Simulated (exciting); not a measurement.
# F K-edge absorption of SrClF, all-electron BSE, part 2 of 2

Aim: the F K absorption edge of SrClF with the electron–hole interaction treated explicitly, and what each term of the kernel does.

exciting sodium; X-ray absorption, core-level Bethe-Salpeter equation, exchange and statically screened direct term, Tamm-Dancoff, all-electron LAPW+lo LDA.

So far. Step 6 (Exchange alone): Maxima (height): 2.6 eV (0.41), 4.3 eV (0.32), 7.8 eV (0.39), 10.9 eV (0.21) and 14.7 eV (0.23); 2 lower ones aren't listed. The spectrum differs from the independent-particle run by 2 % r.m.s. Step 7 (Direct term alone): Maxima (height): -0.2 eV (1.02), 2.8 eV (0.25), 5.2 eV (0.27) and 12.3 eV (0.17). The spectrum differs from the singlet run by 4 % r.m.s.

## Step 9: Coarser mesh

Changed against the first singlet run: k mesh from 3×3×2 to 2×2×1.

input.xml

```
<input>
  <title>SrClF</title>
  <structure speciespath="." autormt="false" epslat="1.0e-5">
    <crystal>
      <basevect>7.7968210162 0.0000000000 0.0000000000</basevect>
      <basevect>0.0000000000 7.7968210162 0.0000000000</basevect>
      <basevect>0.0000000000 0.0000000000 13.1485254001</basevect>
    </crystal>
    <species speciesfile="Sr.xml" rmt="2.464">
      <atom coord="0.0000000000 0.5000000000 0.7985000000"/>
      <atom coord="0.5000000000 0.0000000000 0.2015000000"/>
    </species>
    <species speciesfile="Cl.xml" rmt="2.300">
      <atom coord="0.0000000000 0.5000000000 0.3571000000"/>
      <atom coord="0.5000000000 0.0000000000 0.6429000000"/>
    </species>
    <species speciesfile="F.xml" rmt="2.108">
      <atom coord="0.5000000000 0.5000000000 0.0000000000"/>
      <atom coord="0.0000000000 0.0000000000 0.0000000000"/>
    </species>
  </structure>
  <groundstate do="skip" xctype="LDA_PW" ngridk="4 4 2" rgkmax="7" gmaxvr="14" nempty="8" swidth="0.001" maxscl="100" epsengy="1e-5"/>
  <xs xstype="BSE" ngridk="2 2 1" ngridq="2 2 1" vkloff="0.097 0.273 0.493" rgkmax="7" nempty="54" gqmax="3" lmaxapwwf="5" lmaxemat="2" broad="0.01654" tevout="true">
    <energywindow intv="23.573 25.190" points="439"/>
    <screening screentype="full" nempty="83"/>
    <BSE xas="true" xasspecies="3" xasatom="1" xasedge="K" bsetype="singlet" nstlxas="1 50"/>
    <qpointset>
      <qpoint>0 0 0</qpoint>
    </qpointset>
    <plan>
      <doonly task="xsgeneigvec"/>
      <doonly task="writepmatxs"/>
      <doonly task="scrgeneigvec"/>
      <doonly task="scrwritepmat"/>
      <doonly task="screen"/>
      <doonly task="scrcoulint"/>
      <doonly task="exccoulint"/>
    </plan>
  </xs>
</input>
```

input.xml for the last start (plan only)

```
  <plan>
    <doonly task="bse"/>
  </plan>
```

Launch:

```console
$ OMP_NUM_THREADS=1 mpirun -n 4 exciting
$ OMP_NUM_THREADS=4 exciting
```

Numbers of over 12 decimals in the logs are rounded to 6 here.

Output:

```text
| EXCITING SODIUM started for task xsgeneigvec ( 301)                          =
One-shot GS runs for BSE calculations
One-shot GS runs for k+qmt/2 grids
Info(xsgeneigvec): Generating eigenvectors for Q-point      1
Info(xsgeneigvec): Generation of eigenvectors finished
| EXCITING SODIUM started for task writepmatxs ( 320)                          =
Info(writepmatxs): Momentum matrix elements finished
| EXCITING SODIUM started for task scrgeneigvec ( 401)                         =
One-shot GS runs for BSE calculations
One-shot GS runs for k+qmt/2 grids
[...]
Info(setup_bse_block): Setting up RR part of hamiltonian
Info(setup_bse_block): Singlet spin state
Info(bse): Diagonalizing RR Hamiltonian (TDA)
Info(bse): Invoking Lapack routine ZHEEVR
       400 eigen solutions found in the interval:
         i1=       1 i2=     400
Info(bse): Writing excition energies and oscillator strengths to text file.
Info(makespectrum_dist): Making spectrum using formula for coupling with time reversed AR basis.
Info(makespectrum_dist): Using formalism for vanishing momentum transfer.
Info(writederived): Writing quantities derived from the macroscopic dielectric function.
Info(bselauncher): Spectrum finished for iqmt=  1
Info(bselauncher): All done for BSE type singlet
```

Wall time 4.7 min (4 MPI ranks of Intel Xeon at 2.50GHz (Skylake/Cascade Lake), shared host).

These settings are cheaper. Against the singlet run the r.m.s. difference is 35 %. The highest maximum lies at 0.5 eV (0.80), against -0.1 eV (1.00). The first bright state moves from -0.64 to -0.93 eV. The lowest bare transition of this run lies at 1.06 eV, against 0.37. A coarse mesh samples few band energies, and it inflates the long-range part of the attraction.

```
E (eV)  first run  this run
  -4.0       0.02      0.02
  -3.0       0.04      0.04
  -2.0       0.08      0.08
  -1.0       0.35      0.38
   0.0       0.96      0.61
   1.0       0.38      0.58
   2.0       0.25      0.33
   3.0       0.25      0.24
   4.0       0.17      0.22
   5.0       0.27      0.25
   6.0       0.25      0.22
   7.0       0.15      0.10
   8.0       0.11      0.07
   9.0       0.12      0.09
  10.0       0.11      0.08
  11.0       0.09      0.12
  12.0       0.15      0.17
  13.0       0.15      0.16
  14.0       0.11      0.12
  15.0       0.09      0.12
  16.0       0.10      0.12
  17.0       0.09      0.09
  18.0       0.08      0.07
  19.0       0.09      0.06
```

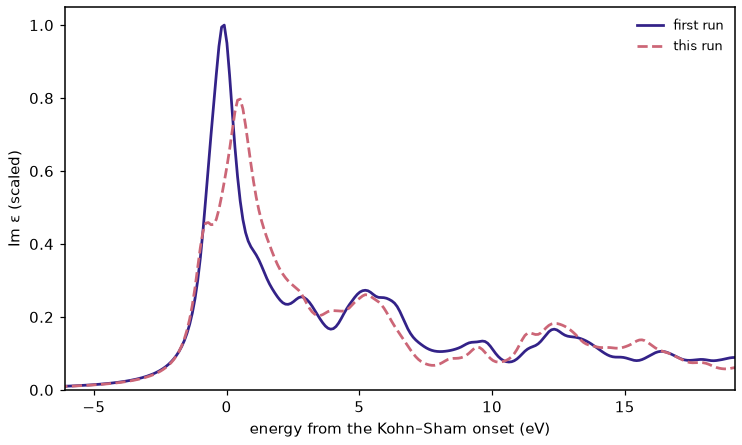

This run beside the first singlet run.

## Step 10: The levels of theory side by side

```
      level  curve passes 0.15 (eV)  highest maximum (eV)  its height
         IP                     1.4                   2.6        0.41
        RPA                     1.4                   2.6        0.41
direct only                    -1.5                  -0.2        1.02
    singlet                    -1.5                  -0.1        1.00
```

```
E (eV)    IP   RPA  direct only  singlet
  -4.0  0.01  0.01         0.02     0.02
  -3.0  0.01  0.01         0.04     0.04
  -2.0  0.01  0.01         0.09     0.08
  -1.0  0.02  0.02         0.38     0.35
   0.0  0.03  0.03         0.95     0.96
   1.0  0.10  0.09         0.37     0.38
   2.0  0.31  0.30         0.24     0.25
   3.0  0.37  0.36         0.25     0.25
   4.0  0.30  0.30         0.17     0.17
   5.0  0.22  0.22         0.27     0.27
   6.0  0.20  0.19         0.25     0.25
   7.0  0.27  0.27         0.14     0.15
   8.0  0.37  0.37         0.10     0.11
   9.0  0.21  0.21         0.12     0.12
  10.0  0.16  0.16         0.11     0.11
  11.0  0.21  0.21         0.09     0.09
  12.0  0.12  0.12         0.15     0.15
  13.0  0.14  0.14         0.14     0.15
  14.0  0.19  0.19         0.11     0.11
  15.0  0.21  0.22         0.09     0.09
  16.0  0.15  0.16         0.10     0.10
  17.0  0.14  0.14         0.09     0.09
  18.0  0.15  0.15         0.08     0.08
  19.0  0.13  0.13         0.09     0.09
```

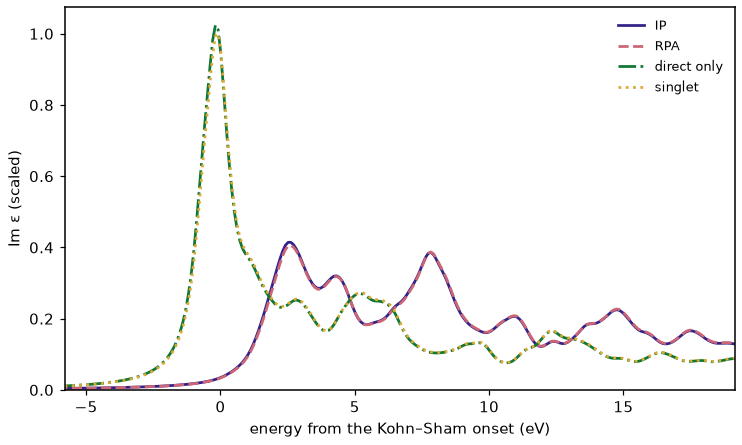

The spectrum at each level.

## Step 11: Outcome

| Property | Result |
| --- | --- |
| absorber and edge | F K, atom 5 |
| surroundings | 4 Sr at 2.49 Å (tetrahedral, site symmetry -4m2) |
| first bright state | -0.64 eV from the Kohn–Sham onset, on this mesh |
| highest maximum | -0.1 eV |
| cost of the BSE run | 23 min on 4 MPI ranks of Intel Xeon at 2.50GHz (Skylake/Cascade Lake), shared host; the last task ran on as many threads |

In words: Is a core exciton bound? Yes on this mesh: the first bright state (over 5 % of the brightest) lies at -0.64 eV from the Kohn–Sham onset and at -1.01 eV from the lowest bare transition of its own mesh; weaker or dark states reach down to -1.06 eV. Changing the cutoff of the screened term (bohr⁻¹) from 3 to 4 alters the spectrum by 7 % r.m.s. Exchange alone changes the independent-particle spectrum by 1.6 % r.m.s. Leaving exchange out of the full kernel changes the spectrum by 4 % r.m.s. Binding energies aren't converged on 18 k points, and fine structure above the first lines is partly noise of the mesh. The kernel cutoff is low for a compact core orbital, so the effect of exchange is a lower bound. The zero comes from the unshifted 4×4×2 ground-state mesh; it is exact only where the band minimum lies on that mesh. The Kohn–Sham onset, 653 eV, is no photon energy: the scale needs a rigid shift. Bands and screening come from semilocal DFT, whose small gap overscreens. Vibrations and energy-dependent lifetimes are left out. The structure is a published determination, not relaxed.

[Banner, clock and machine lines of the logs are left out without a mark of their own.]

[Logs are printed without paths, hosts, clocks, repeated set-up lines and the standing remarks that a program may print on its own settings, such as how far it seeks lower states.]

[Hosts, paths, dates, database ids (printed as entryN), source tags and the programs' standing remarks are cut or masked in the printed files.]
